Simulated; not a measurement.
# Single-point calculation of SrAlGeH

- system: SrAlGeH (P3m1, 4 atoms in the cell)
- method: DFT, PBEsol, all-electron LAPW, no spin polarisation

The structure derives from a Materials Project entry.

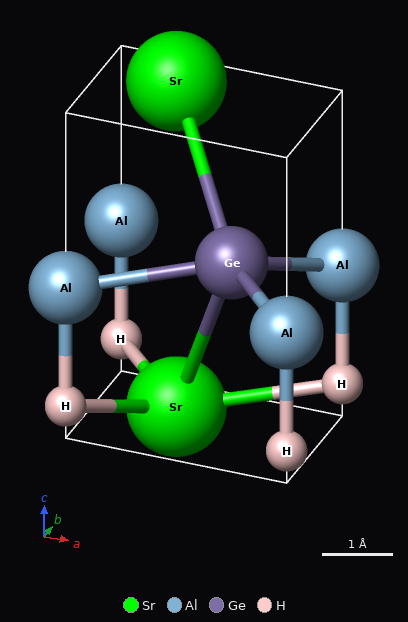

Fig. 1: The input geometry (ball-and-stick view of the cell of the calculation, seen slightly off an axis). An atom can appear more than once, as a periodic image.

## The input
```yaml
crystal:
  lattice:
    - [4.23073113558, 0.0, 0.0]
    - [-2.11536556779, 3.66392063999, 0.0]
    - [0.0, 0.0, 4.83508862766]
  atoms:
    - { symbol: Sr, position: [0.333333333333, 0.666666666667, 0.005342072151] }
    - { symbol: Al, position: [0.0, 0.0, 0.462279345198] }
    - { symbol: Ge, position: [0.666666666667, 0.333333333333, 0.562317498055] }
    - { symbol: H, position: [0.0, 0.0, 0.099259084596] }
kpoints:
  mp_grid: { grid: [3, 3, 2], shift: [0.5, 0.5, 0.5] }
scf:
  occupations: { method: fixed }
hamiltonian:
  xc: pbesol
  pseudopotentials: { kind: all_electron, lapw: { basis_error: 0.001 } }
output:
  forces: true
  stress: true
  eigenvalues: true
  eigenstates:
    nscf_kmesh: { grid: [10, 10, 8] }
    de_dk: true
    e_range: [-9, 10.56531505789]
  optics:
    e_range: [0, 25]
    de: 0.2
    sigma: 0.25
    bands: { spectra_wanted_up_to: 25 }
    nscf_kmesh: { grid: [10, 10, 8] }
checkpoint:
  write: ck
  write_wavefunctions: false
```

Hardware: 2 threads of Arm Neoverse V2, 24 GiB of memory available, shared host.

Run as:
```bash
dft run input.yaml --threads 2 --pin off --max-ram 6144MiB --backend cpu --events-out ev --progress --plain --runs-dir out
```

## The program's output
```
Warning: crystal.symmetry: narrowed to the stabiliser of the k-point mesh — unitary ops 6 → 2; excluded 4 operations that carry a point of the 3×3×2 mesh (shift [0.5, 0.5, 0.5]) off the mesh (the run samples exactly the mesh kpoints.mp_grid names, as under crystal.symmetry.detect: false, and its converged state has the mesh's symmetry, not the crystal's; ε∞, the Born charges and the force constants of a linear response (`dielectric:` by the response, `phonons.method: dfpt`) are averaged over those of the crystal's operations that the state keeps within a tolerance, where `mesh_tensors`, `unaveraged_element` or `gamma_mean_max_change_ev_ang2` stands beside them; a row that `dielectric.field_direction` solves alone is averaged likewise, with nothing beside; a Γ-centred mesh of equal divisions is mapped onto itself by every operation and keeps the whole group, as does a half-shifted one under kpoints.further_shifts: images)
LAPW: plane waves up to 8.688 Å⁻¹, error target 1.0e-3 eV per atom; small_component_spin mean_spin; H in spheres of 0.661 Å, 1 of its electrons in bands, Dirac shells []; Al in spheres of 1.094 Å, 11 of its electrons in bands, Dirac shells []; Ge in spheres of 1.272 Å, 22 of its electrons in bands, Dirac shells []; Sr in spheres of 1.272 Å, 28 of its electrons in bands, Dirac shells [] (how accurate: hamiltonian.pseudopotentials.lapw.basis_error, Limitations)
Engine: dft, aarch64-unknown-linux-gnu
Pseudopotentials: kind: all_electron
Pseudopotential: Sr, LAPW, valence charge 28, lapw/all_electron/scalar/gaussian/Sr, Koelling and Harmon's equation, gaussian nucleus
Pseudopotential: Al, LAPW, valence charge 11, lapw/all_electron/scalar/gaussian/Al, Koelling and Harmon's equation, gaussian nucleus
Pseudopotential: Ge, LAPW, valence charge 22, lapw/all_electron/scalar/gaussian/Ge, Koelling and Harmon's equation, gaussian nucleus
Pseudopotential: H, LAPW, valence charge 1, lapw/all_electron/scalar/gaussian/H, Koelling and Harmon's equation, gaussian nucleus
Functional definition: PBEsol
  exchange = pbesol_x
  correlation = pbesol_c
davidson cushion auto → on  (no smearing: the cushion is to keep the highest requested band from converging to the state above it; pin scf.eigensolver.cushion to override)
Crystal: 4 atoms, lattice volume = 74.949 Å³
Basis set: ecut = 287.59194140748974 eV, 823 PW (Γ), exchange–correlation at level 2
Bands: 38, of which v1, the nominal top of the filled ones, is band 31 counted from 1 (30 counted from 0)
Symmetry: 2 space group operations
k-points: 6 of 18 (time reversal used)
Non-local potential: Sr, projectors of the file, none
Non-local potential: Al, projectors of the file, none
Non-local potential: Ge, projectors of the file, none
Non-local potential: H, projectors of the file, none
Initial density: superposition of atomic densities (chi_scale 0.1, normalization cell, long waves kept (reshape's long-wave potential 0.00 eV rms))
Initial wavefunctions: plane waves of lowest kinetic energy (no species holds an atomic orbital)
Functional: x = pbesol(κ = 0.804, μ = 0.12345679012345678), c = pbesol(β = 0.046)
iter 1 solved again at ethr=2.00e-3 eV; its pass at ethr=1.00e-1 eV (dr2=1.24e0 eV) is discarded
SCF iter   1: F=—  HF=-150154.877870 eV  |F-HF|=—  |Δ(HF+E_count)|=         —  Δρ=3.59e-2  dr2=1.24e0  ethr=2.00e-3  ⟨swp⟩=2.0  Hψ=1411  notcnv=0
preconditioner: auto → Resta (q_TF=auto, 2.643 Å⁻¹)  ε∞=2.7  [insulator: Δε(μ)=1.600 eV  Ē_g=13.124 eV  n_scr=22 (ndim 8)  ℏωp=17.2 eV  f_vac=0.000  ε∞_Penn≈2.7]
SCF iter   2: F=—  HF=-150154.508590 eV  |F-HF|=—  |Δ(HF+E_count)|=   3.69e-1  Δρ=1.83e-2  dr2=3.46e-1  ethr=2.00e-3  ⟨swp⟩=3.0  Hψ=679  notcnv=0
iter 3 solved again at ethr=7.61e-6 eV; its pass at ethr=5.58e-4 eV (dr2=4.72e-3 eV) is discarded
SCF iter   3: F=—  HF=-150154.416394 eV  |F-HF|=—  |Δ(HF+E_count)|=   9.22e-2  Δρ=2.60e-3  dr2=4.71e-3  ethr=7.61e-6  ⟨swp⟩=2.8  Hψ=1215  notcnv=0
SCF iter   4: F=—  HF=-150154.409230 eV  |F-HF|=—  |Δ(HF+E_count)|=         —  Δρ=1.57e-3  dr2=2.77e-3  ethr=7.60e-6  ⟨swp⟩=3.0  Hψ=678  notcnv=0
the basis was enlarged: its passes take 114.4 KiB over the memory plan, 2 of 2 planned eigensolver slots
SCF iter   5: F=—  HF=-150154.408276 eV  |F-HF|=—  |Δ(HF+E_count)|=   9.54e-4  Δρ=6.11e-4  dr2=3.48e-4  ethr=4.47e-6  ⟨swp⟩=2.5  Hψ=669  notcnv=0
SCF iter   6: F=—  HF=-150154.408192 eV  |F-HF|=—  |Δ(HF+E_count)|=   8.36e-5  Δρ=1.82e-4  dr2=2.95e-5  ethr=5.61e-7  ⟨swp⟩=2.3  Hψ=668  notcnv=0
SCF iter   7: F=—  HF=-150154.408200 eV  |F-HF|=—  |Δ(HF+E_count)|=   7.46e-6  Δρ=4.13e-5  dr2=1.23e-6  ethr=4.76e-8  ⟨swp⟩=3.0  Hψ=724  notcnv=0
SCF iter   8: F=—  HF=-150154.408200 eV  |F-HF|=—  |Δ(HF+E_count)|=   4.18e-7  Δρ=9.88e-6  dr2=8.20e-8  ethr=1.98e-9  ⟨swp⟩=3.0  Hψ=720  notcnv=0
SCF iter   9: F=—  HF=-150154.408200 eV  |F-HF|=—  |Δ(HF+E_count)|=   5.85e-9  Δρ=2.12e-6  dr2=4.60e-9  ethr=1.32e-10  ⟨swp⟩=3.0  Hψ=729  notcnv=0
SCF iter  10: F=—  HF=-150154.408200 eV  |F-HF|=—  |Δ(HF+E_count)|=  7.28e-10  Δρ=5.76e-7  dr2=3.22e-10  ethr=8.40e-12 (applied; sched 7.41e-12)  ⟨swp⟩=3.0  Hψ=701  notcnv=0
SCF iter  11: F=—  HF=-150154.408200 eV  |F-HF|=—  |Δ(HF+E_count)|=    0.00e0  Δρ=9.44e-8  dr2=1.39e-11  ethr=7.83e-12 (applied; sched 1.00e-12)  ⟨swp⟩=2.0  Hψ=666  notcnv=0
SCF iter  12: F=-150154.408200 eV  HF=-150154.408200 eV  |F-HF|=2.91e-11  |Δ(HF+E_count)|=    0.00e0  Δρ=3.91e-8  dr2=2.05e-12  ethr=7.83e-12 (applied; sched 1.00e-12)  ⟨swp⟩=2.0  Hψ=666  notcnv=0
SCF 1 converged in 12 iterations: F = -150154.408200 eV  dr2 = 2.05e-12
```

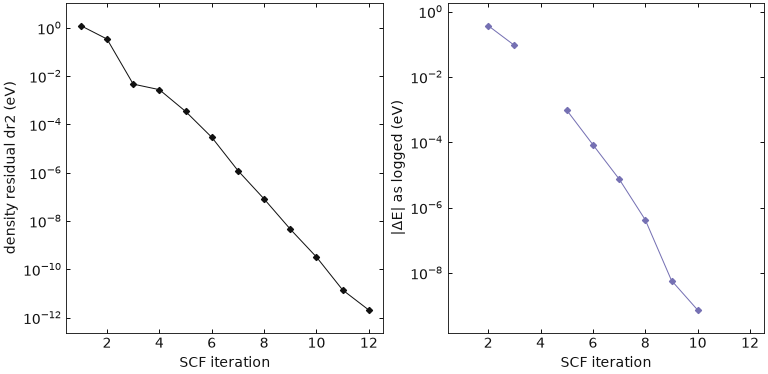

Fig. 2: Convergence of the self-consistent field: density residual dr2 and size of the energy change against the SCF iteration. The residual falls at every step.

```
NSCF: frozen V_eff on 227 k-points
the basis was enlarged: its passes take 13.5 MiB over the memory plan, 2 of 2 planned eigensolver slots
NSCF: frozen V_eff on 1 k-points
NSCF: frozen V_eff on 1 k-points
NSCF: frozen V_eff on 227 k-points
SCF converged after 12 iterations
Free energy (F): -150154.408200 eV
Harris-Foulkes:  -150154.408200 eV  (|F-HF|=2.91e-11)
Internal energy: -150154.408200 eV  (E = F + TS)
E sigma→0 (E₀):  -150154.408200 eV
Fermi energy:    8.880575 eV
--- Per-component energies (eV) ---
  E_band       = -4813.914245
  E_kinetic    = 153914.002655
  E_xc         = -5443.086264
  E_electrostatic = -298625.324591  (all electrons and nuclei)
  E_smearing   = -0.000000  (= −TS)
  E_closure    = 0.000000  (closes the sum)
  E_atoms      = -150137.950966  (free atoms, spherical and without spin; not in F)
  Σ components = -150154.408200   (vs F -150154.408200, Δ=0.00e0)
  Basis errors (estimates in eV, not in F): energy 4.2e-4 per atom: plane waves 3.7e-4 (2.3e-4 summed), levels above the bands 0.0e0, relativity 5.4e-8, radial functions 4.8e-5, core shells 2.5e-10; eigenvalues (radial functions only) 5.4e-6; not estimated: angular momenta, meshes, grids; target (lapw.basis_error) 1.0e-3; muffin-tin radii H 0.661 Å, Al 1.094 Å, Ge 1.272 Å, Sr 1.272 Å
--- Forces (eV/Å), atoms counted from 1 ---
  atom   1  Sr     0.05452695    -0.03148115    -0.05272686
  atom   2  Al    -0.02572976     0.01485508    -0.07332970
  atom   3  Ge    -0.06661099     0.03845787     0.06976806
  atom   4  H      0.03781376    -0.02183178     0.05628779
  max |Σ_I F_I| component: 7.22e-7 eV/Å
--- Stress (GPa, compression-positive) ---
       -0.436472       1.185725      -0.133695
        1.185725       0.932685       0.077189
       -0.133695       0.077189      -0.585702
  P = ⅓ Tr σ = -0.0298 GPa (-0.298 kbar)
--- Band table (eV; the first three rows and the last of 6) ---
  k-point 0: bands = ["-317.7396", "-240.3484", "-240.3385", "-240.3341", "-152.9140", "-112.5447", "-112.5424", "-112.5391", "-112.5320", "-112.5320", "-100.2410", "-100.2212", "-100.1991", "-93.4373", "-55.1301", "-55.1180", "-55.0967", "-25.5422", "-14.2243", "-14.2236", "-14.1805", "-14.1662", "-14.1632", "-7.7158", "-7.6729", "-7.5754", "0.3719", "3.9904", "6.2392", "7.3585", "8.6148", "11.3588", "12.1663", "12.7515", "13.2307", "13.9217", "14.8945", "15.4967"]
  k-point 1: bands = ["-317.7396", "-240.3484", "-240.3385", "-240.3341", "-152.9140", "-112.5447", "-112.5424", "-112.5391", "-112.5320", "-112.5320", "-100.2410", "-100.2212", "-100.1991", "-93.4373", "-55.1301", "-55.1180", "-55.0967", "-25.5371", "-14.2253", "-14.2211", "-14.1811", "-14.1664", "-14.1624", "-7.7501", "-7.6913", "-7.6121", "1.0662", "3.4199", "5.7627", "6.7777", "8.2582", "11.5708", "12.3970", "12.8663", "13.6907", "14.7288", "15.3226", "15.7760"]
  k-point 2: bands = ["-317.7396", "-240.3484", "-240.3385", "-240.3341", "-152.9140", "-112.5447", "-112.5424", "-112.5391", "-112.5320", "-112.5320", "-100.2410", "-100.2212", "-100.1991", "-93.4373", "-55.1301", "-55.1180", "-55.0967", "-25.5371", "-14.2253", "-14.2211", "-14.1811", "-14.1664", "-14.1624", "-7.7504", "-7.6907", "-7.6124", "1.0901", "3.3162", "5.9135", "6.7177", "8.4094", "11.2394", "12.2016", "13.0947", "13.7144", "14.4272", "15.2747", "16.2111"]
  k-point 5: bands = ["-317.7396", "-240.3484", "-240.3385", "-240.3341", "-152.9140", "-112.5447", "-112.5424", "-112.5391", "-112.5320", "-112.5320", "-100.2410", "-100.2212", "-100.1991", "-93.4373", "-55.1301", "-55.1181", "-55.0966", "-25.5371", "-14.2265", "-14.2193", "-14.1818", "-14.1657", "-14.1630", "-7.7879", "-7.6899", "-7.5738", "1.1205", "3.1717", "5.7525", "7.6175", "8.2300", "10.0536", "12.3561", "13.2228", "13.7737", "15.1895", "15.3764", "15.9374"]
--- Fermi surface from the table of eigenstates not read: on its mesh, or on one of the eight of every second point, the electrons fill whole bands (an insulator's do; a metal wants a denser output.eigenstates.nscf_kmesh) ---
```

## Results in brief

| quantity | value |
| --- | --- |
| outcome | converged |
| space group (tolerance 0.01 Å) | P3m1 (156) |
| electrons in bands (core shells apart) | 62 |
| free energy | −150154.4082 eV |
| Fermi energy | 8.881 eV |
| gap on the k-point mesh | 1.17 eV |
| pressure | −0.03 GPa |
| largest force (length of the vector) | 0.104 eV/Å |
| wall time | 4.1 min (CPU time 8.1 min) |
| peak memory | 1 GiB |

## Notes

Settings chosen away from the usual ones: kpoints.mp_grid.shift = [0.5, 0.5, 0.5], kpoints.mp_grid.grid = [3, 3, 2]. These settings are looser than, or depart from, a standard set-up, so the numbers are not reference values for this system. Warnings of the run: the k-point mesh lowers the symmetry that the run can use. So coarse a mesh can miss the band edges, so the true gap of this method can be much smaller, or zero.
